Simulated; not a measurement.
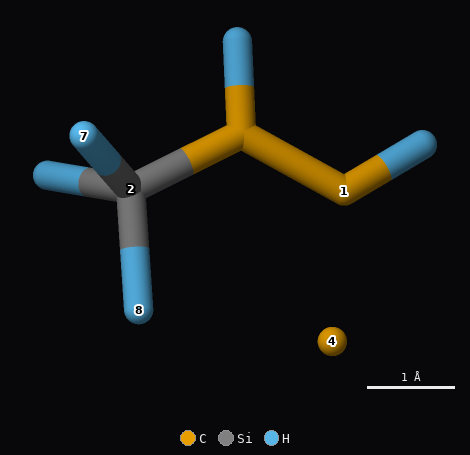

*The input geometry (stick view, seen at a tilt; atoms are numbered from 1 in the order of the input).*

Bond lengths as drawn: C–C 1.36 Å, C–H 1.09 Å, C–Si 1.48 Å and H–Si 1.42 Å.

Geometry relaxation of C3H5Si (charge +1) (part 1 of 2)

The run: geometry relaxation of C3H5Si, charge +1. Method and program: RKS PBE-D4/def2-SVP.

Figures and captions count atoms from 1; the log counts them from 0 in places.

**Output**
```
Functional definition: PBE
  name "PBE"
  cite "Perdew, Burke & Ernzerhof, Phys. Rev. Lett. 77, 3865 (1996) doi:10.1103/PhysRevLett.77.3865"
  parent pbe
  parameter kappa = 0.804
  parameter beta = 0.06672455060314922
  exchange = pbe_x(kappa = kappa, mu = beta*pi^2/3)
  correlation = pbe_c(beta = beta)
960 factors; their error is unknown
mean field evaluation 1: about -11017.4138 eV, gradient 8.3e1 eV
mean field evaluation 2: about -10825.5157 eV, gradient 2.1e2 eV
mean field evaluation 4: about -10986.0964 eV, gradient 1.2e2 eV
mean field evaluation 8: about -11037.9132 eV, gradient 2.8e0 eV
mean field evaluation 16: about -11037.8790 eV, gradient 1.3e-2 eV
mean field -11037.87902845 eV, -405.6345725523 hartree, gradient 1.8e-5 eV, S^2 0.000000; 0 other end points of the search recorded, 0 dependent functions left out
the calculation of the forces begins
reference -11037.87906007 eV, -405.6345737145 hartree; 18, 18 occupied and 67, 67 virtual orbitals, 960 factors
relax step   1: F+E_penalty+E_count = -11038.03914623 eV  Δ(F+E_penalty+E_count) = +0.000e0 eV  max|allowed force component| = 1.519e1 eV/Å  Δτ_max = 0.0000 Å  (33 SCF iters, accepted)
these checks for a lower state are left out or cut short: starts, cluster_reference, orbital_swaps, neighbouring_geometries, increment
960 factors; their error is unknown
mean field -11041.18792381 eV, -405.7561722141 hartree, gradient 1.6e-5 eV, S^2 0.000000; 0 other end points of the search recorded, 0 dependent functions left out
[... from here on the field's lines of each further geometry are left out, up to the last ...]
relax step   2: F+E_penalty+E_count = -11041.34871454 eV  Δ(F+E_penalty+E_count) = -3.310e0 eV  max|allowed force component| = 7.498e0 eV/Å  Δτ_max = 0.1999 Å  (39 SCF iters, accepted)
relax step   3: F+E_penalty+E_count = -11042.57098643 eV  Δ(F+E_penalty+E_count) = -1.222e0 eV  max|allowed force component| = 3.570e0 eV/Å  Δτ_max = 0.1932 Å  (36 SCF iters, accepted)
relax step   4: F+E_penalty+E_count = -11043.00372978 eV  Δ(F+E_penalty+E_count) = -4.327e-1 eV  max|allowed force component| = 1.175e0 eV/Å  Δτ_max = 0.1865 Å  (36 SCF iters, accepted)
relax step   5: F+E_penalty+E_count = -11043.06375309 eV  Δ(F+E_penalty+E_count) = -6.002e-2 eV  max|allowed force component| = 7.497e-1 eV/Å  Δτ_max = 0.1571 Å  (35 SCF iters, accepted)
relax step   6: F+E_penalty+E_count = -11043.09384230 eV  Δ(F+E_penalty+E_count) = -3.009e-2 eV  max|allowed force component| = 8.680e-1 eV/Å  Δτ_max = 0.1565 Å  (30 SCF iters, accepted)
relax step   7: F+E_penalty+E_count = -11043.14410773 eV  Δ(F+E_penalty+E_count) = -5.027e-2 eV  max|allowed force component| = 4.443e-1 eV/Å  Δτ_max = 0.1629 Å  (37 SCF iters, accepted)
relax step   8: F+E_penalty+E_count = -11043.27965827 eV  Δ(F+E_penalty+E_count) = -1.356e-1 eV  max|allowed force component| = 1.892e0 eV/Å  Δτ_max = 0.1703 Å  (35 SCF iters, accepted)
relax step   9: F+E_penalty+E_count = -11043.53971294 eV  Δ(F+E_penalty+E_count) = -2.601e-1 eV  max|allowed force component| = 2.677e0 eV/Å  Δτ_max = 0.1952 Å  (36 SCF iters, accepted)
relax step  10: F+E_penalty+E_count = -11043.59825513 eV  Δ(F+E_penalty+E_count) = -5.854e-2 eV  max|allowed force component| = 2.820e0 eV/Å  Δτ_max = 0.1840 Å  (34 SCF iters, accepted)
relax step  11: F+E_penalty+E_count = -11043.80190248 eV  Δ(F+E_penalty+E_count) = -2.036e-1 eV  max|allowed force component| = 1.240e0 eV/Å  Δτ_max = 0.1298 Å  (28 SCF iters, accepted)
relax step  12: F+E_penalty+E_count = -11044.28326763 eV  Δ(F+E_penalty+E_count) = -4.814e-1 eV  max|allowed force component| = 1.962e0 eV/Å  Δτ_max = 0.1949 Å  (35 SCF iters, accepted)
relax step  13: F+E_penalty+E_count = -11045.03908554 eV  Δ(F+E_penalty+E_count) = -7.558e-1 eV  max|allowed force component| = 2.650e0 eV/Å  Δτ_max = 0.1948 Å  (35 SCF iters, accepted)
relax step  14: F+E_penalty+E_count = -11045.72344947 eV  Δ(F+E_penalty+E_count) = -6.844e-1 eV  max|allowed force component| = 1.151e0 eV/Å  Δτ_max = 0.1995 Å  (34 SCF iters, accepted)
relax step  15: F+E_penalty+E_count = -11046.00786267 eV  Δ(F+E_penalty+E_count) = -2.844e-1 eV  max|allowed force component| = 1.618e0 eV/Å  Δτ_max = 0.1994 Å  (35 SCF iters, accepted)
relax step  16: F+E_penalty+E_count = -11046.36992597 eV  Δ(F+E_penalty+E_count) = -3.621e-1 eV  max|allowed force component| = 6.917e-1 eV/Å  Δτ_max = 0.1956 Å  (35 SCF iters, accepted)
relax step  17: F+E_penalty+E_count = -11046.52931558 eV  Δ(F+E_penalty+E_count) = -1.594e-1 eV  max|allowed force component| = 6.870e-1 eV/Å  Δτ_max = 0.1937 Å  (28 SCF iters, accepted)
relax step  18: F+E_penalty+E_count = -11046.67504749 eV  Δ(F+E_penalty+E_count) = -1.457e-1 eV  max|allowed force component| = 2.461e-1 eV/Å  Δτ_max = 0.1983 Å  (28 SCF iters, accepted)
relax step  19: F+E_penalty+E_count = -11046.72121151 eV  Δ(F+E_penalty+E_count) = -4.616e-2 eV  max|allowed force component| = 2.272e-1 eV/Å  Δτ_max = 0.2000 Å  (28 SCF iters, accepted)
relax step  20: F+E_penalty+E_count = -11046.72582022 eV  Δ(F+E_penalty+E_count) = -4.609e-3 eV  max|allowed force component| = 3.381e-1 eV/Å  Δτ_max = 0.1701 Å  (28 SCF iters, accepted)
relax step  21: F+E_penalty+E_count = -11046.73985356 eV  Δ(F+E_penalty+E_count) = -1.403e-2 eV  max|allowed force component| = 5.066e-2 eV/Å  Δτ_max = 0.0591 Å  (29 SCF iters, accepted)
the calculation of the forces begins
reference -11046.59874502 eV, -405.9550162260 hartree; 18, 18 occupied and 67, 67 virtual orbitals, 960 factors
relax step  22: F+E_penalty+E_count = -11046.74007451 eV  Δ(F+E_penalty+E_count) = -2.210e-4 eV  max|allowed force component| = 5.070e-3 eV/Å  Δτ_max = 0.0108 Å  (28 SCF iters, accepted)
960 factors; their error is unknown
mean field evaluation 192: about -11046.4781 eV, gradient 8.5e0 eV
```

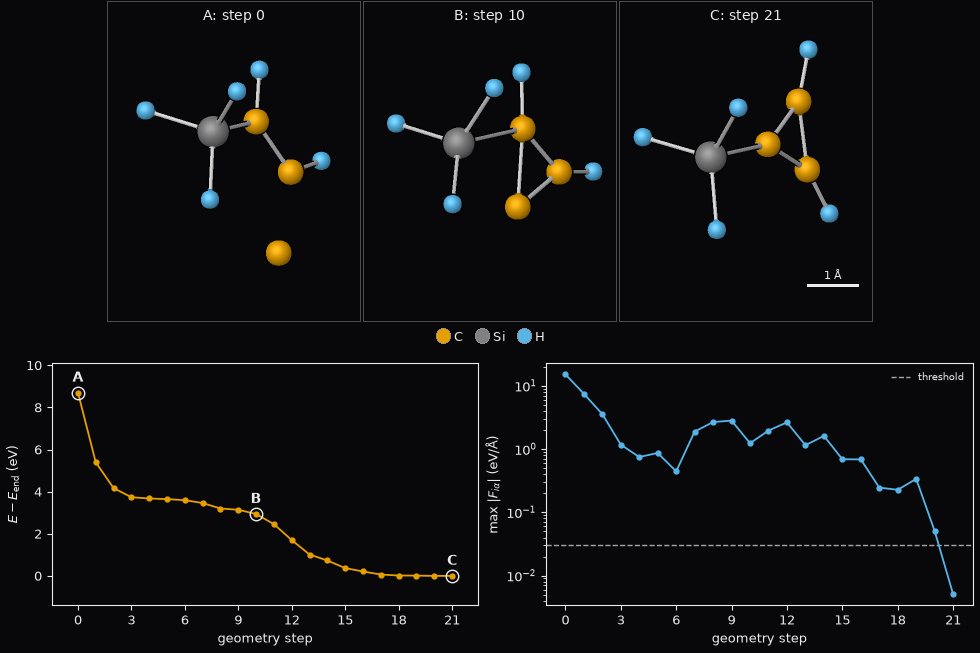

*Frames of the relaxation (ball-and-stick view, seen at a tilt) above the curves, on which the letters mark them (the first geometry is step 0 here and step 1 in the log).*

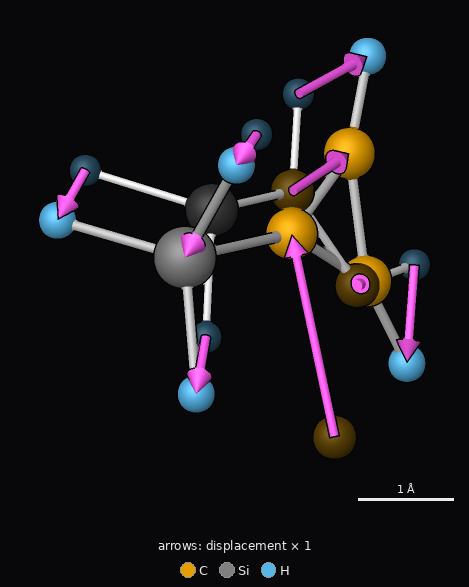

*Start (faint) and end (solid) with the displacements as pink arrows, at true length (ball-and-stick view, seen at a tilt). The two geometries are laid on each other by the best rigid fit.*

C4 moves most after the best rigid fit: 2.19 Å. By element the largest moves are C 2.19 Å, H 1.12 Å, Si 0.77 Å. Among the contacts that change: Si2–C3 1.480 → 3.206 Å, C3–C4 2.633 → 1.393 Å, Si2–C4 2.921 → 1.924 Å, C1–C4 1.788 → 1.393 Å. New bonds form: C3–C4 (2.63 → 1.39 Å), Si2–C4 (2.92 → 1.92 Å). Bonds break: Si2–C3 (1.48 → 3.21 Å). Among the angles that change: C3–C1–H5 120.3° → 150.3°, H7–Si2–H8 107.2° → 115.4°, H7–Si2–H9 106.7° → 113.3°. The energy falls by 8.701 eV in 21 geometry steps. The largest force component goes from 15 to 0.0051 eV/Å. (Atoms are counted from 1 in the order of the input.)

```
mean field -11046.59871158 eV, -405.9550149969 hartree, gradient 2.1e-5 eV, S^2 0.000000; 1 other end points of the search recorded, 0 dependent functions left out
the calculation of the forces begins
reference -11046.59874502 eV, -405.9550162260 hartree; 18, 18 occupied and 67, 67 virtual orbitals, 960 factors
Total energy: -11046.74010796 eV, -405.9602112180 hartree
Atom 0 at     0.034001     1.226424    -1.094316 Å, force     0.000270     0.002089    -0.001688 eV/Å
Atom 1 at    -0.482763    -1.460607     0.598518 Å, force     0.001436     0.004945    -0.002040 eV/Å
Atom 2 at     0.844021     1.393368    -0.012812 Å, force    -0.001265    -0.001718    -0.000225 eV/Å
Atom 3 at     0.083200     0.231271    -0.121343 Å, force    -0.001394    -0.005070     0.002592 eV/Å
Atom 4 at    -0.374007     1.592819    -2.048769 Å, force    -0.000007     0.000899     0.001243 eV/Å
Atom 5 at     1.573173     1.994912     0.551294 Å, force     0.000745    -0.000444    -0.000569 eV/Å
Atom 6 at     0.798182    -2.132796     0.974812 Å, force     0.000369     0.000486     0.000905 eV/Å
Atom 7 at    -1.266479    -2.132827    -0.476526 Å, force     0.000307    -0.001754    -0.001092 eV/Å
Atom 8 at    -1.293195    -1.026305     1.780937 Å, force    -0.000460     0.000566     0.000874 eV/Å
Dipole moment:     0.192024     0.573528    -0.230793 e Å
```

**Trajectory as extended XYZ (Å, eV, eV/Å), 22 frames, from step=1 to step=22**
```
9
Properties=species:S:1:pos:R:3:forces:R:3 step=1 energy=-11038.03915
C    -0.0347    0.9896   -1.0275   -2.8595  -2.8266  -2.5057
Si   -0.0554   -0.8298    0.7067   -4.2645 -14.8665   6.6503
C     0.3556    0.4898    0.1759    4.6702  15.1939  -6.2253
C    -1.1110   -0.1221   -1.9231    3.2390   3.0380   2.9960
H     0.3079    1.9693   -1.3525   -0.2224   0.5698  -0.9627
H     1.0149    1.0740    0.8177    0.4640   0.7615   0.1099
H     1.0834   -1.6397    0.9588    1.5543  -1.1818   0.3197
H    -0.9137   -1.5679   -0.1505   -1.5905  -0.8566  -2.0870
H    -0.7310   -0.6770    1.9463   -0.9907   0.1683   1.7049
9
Properties=species:S:1:pos:R:3:forces:R:3 step=2 energy=-11041.34872
C    -0.0529    0.9954   -1.0669   -2.6204  -2.3846  -2.4928
Si   -0.0738   -0.9030    0.7443   -2.1315  -7.4979   3.3898
C     0.3651    0.5347    0.1497    2.4452   6.8318  -2.1655
C    -0.9911   -0.0303   -1.7920    2.6585   2.7881   2.1707
H     0.2601    1.9796   -1.4502   -0.2276   0.1587  -0.5730
H     1.0315    1.1404    0.7835    0.2058   0.4992  -0.1086
H     1.1230   -1.7163    0.9816    0.6492  -0.4680   0.0724
H    -0.9685   -1.6062   -0.2139   -0.5404  -0.0363  -0.9575
H    -0.7774   -0.7080    2.0158   -0.4388   0.1090   0.6644
9
Properties=species:S:1:pos:R:3:forces:R:3 step=3 energy=-11042.57099
C    -0.1053    0.9607   -1.1294    3.3974   3.5697   2.7668
Si   -0.0918   -0.9962    0.8020   -1.3019  -3.3268   0.8499
C     0.3709    0.5546    0.1407    0.5904   2.4019  -1.2551
C    -0.8757    0.0974   -1.7043   -2.7244  -2.9142  -2.1691
H     0.2160    1.9584   -1.5108   -0.2927  -0.1247  -0.4162
H     1.0408    1.1813    0.7606    0.0643   0.5076  -0.3771
H     1.1625   -1.7567    0.9905    0.4169  -0.2437   0.1397
H    -0.9922   -1.6026   -0.2610    0.0292   0.0576  -0.0027
H    -0.8090   -0.7107    2.0635   -0.1792   0.0725   0.4638
9
Properties=species:S:1:pos:R:3:forces:R:3 step=4 energy=-11043.00373
C    -0.0672    1.0564   -1.1382   -0.7392  -1.0498  -0.3983
Si   -0.1490   -1.1633    0.8619    0.4036   0.9423  -0.1583
C     0.3650    0.5756    0.1199   -0.2447  -0.4524  -0.1153
C    -0.8965    0.1483   -1.8223    1.1525   1.1750   1.0485
H     0.2393    2.0459   -1.5426   -0.1061   0.0057  -0.1875
H     1.0499    1.2302    0.7137   -0.1667  -0.0355  -0.2252
H     1.2095   -1.7803    1.0398   -0.1460  -0.1908   0.0206
H    -1.0333   -1.7153   -0.2183   -0.0712  -0.1605   0.0304
H    -0.8015   -0.7113    2.1379   -0.0821  -0.2339  -0.0150
9
Properties=species:S:1:pos:R:3:forces:R:3 step=5 energy=-11043.06375
C     0.0480    1.0449   -1.1850   -0.7497   0.3530  -0.5561
Si   -0.1275   -1.1212    0.8422    0.0104  -0.2163  -0.0013
C     0.4126    0.5540    0.0711   -0.1764   0.0855   0.1706
C    -0.9073    0.1874   -1.6705    0.3530   0.1248   0.2209
H     0.1898    2.0866   -1.5794    0.2902  -0.3877   0.0282
H     0.9732    1.2792    0.6894    0.1949   0.0421   0.2047
H     1.1713   -1.8504    1.0647   -0.0705   0.0052  -0.0508
H    -1.0207   -1.7464   -0.2032    0.0968  -0.0294   0.0848
H    -0.8233   -0.7478    2.1226    0.0513   0.0228  -0.1010
9
Properties=species:S:1:pos:R:3:forces:R:3 step=6 energy=-11043.09384
C    -0.0119    1.0719   -1.1597    0.1951   0.8680  -0.6164
Si   -0.1194   -1.1213    0.8409   -0.2903  -0.1349   0.0862
C     0.3467    0.5989    0.1114    0.2363   0.0021  -0.0887
C    -0.9656    0.2270   -1.6416    0.0045  -0.1385   0.1035
H     0.3091    2.0406   -1.6698   -0.2101  -0.6827   0.4828
H     0.9885    1.2914    0.7031   -0.0592  -0.0633   0.0504
H     1.1810   -1.8483    1.0515    0.0288   0.1275  -0.0509
H    -0.9806   -1.7870   -0.2035    0.0516   0.0465   0.0561
H    -0.8318   -0.7870    2.1195    0.0434  -0.0247  -0.0230
9
Properties=species:S:1:pos:R:3:forces:R:3 step=7 energy=-11043.14411
C    -0.0093    1.1128   -1.1690    0.0543   0.1884  -0.2415
Si   -0.1531   -1.1174    0.8269   -0.0566  -0.2403  -0.0202
C     0.3837    0.5853    0.0741   -0.4443   0.1007  -0.4210
C    -0.9032    0.1370   -1.5211    0.2376   0.2816   0.1959
H     0.2531    2.0826   -1.6549    0.0048  -0.2556   0.1811
H     1.0253    1.2479    0.6913    0.1242   0.0239   0.1210
H     1.1503   -1.8138    1.0383    0.1896  -0.0016   0.0256
H    -0.9699   -1.7955   -0.2259   -0.0747  -0.1533   0.1399
H    -0.8607   -0.7526    2.0920   -0.0350   0.0563   0.0192
```

The run behind this (9 atoms in its input) took 26 s (wall time) on 2 threads of Arm Neoverse V2. Launch command: `dft run in.yaml --threads 2 --pin off --events-out ev --progress --plain --max-ram 4352MiB`. The host was shared with other jobs. The program was a development build.
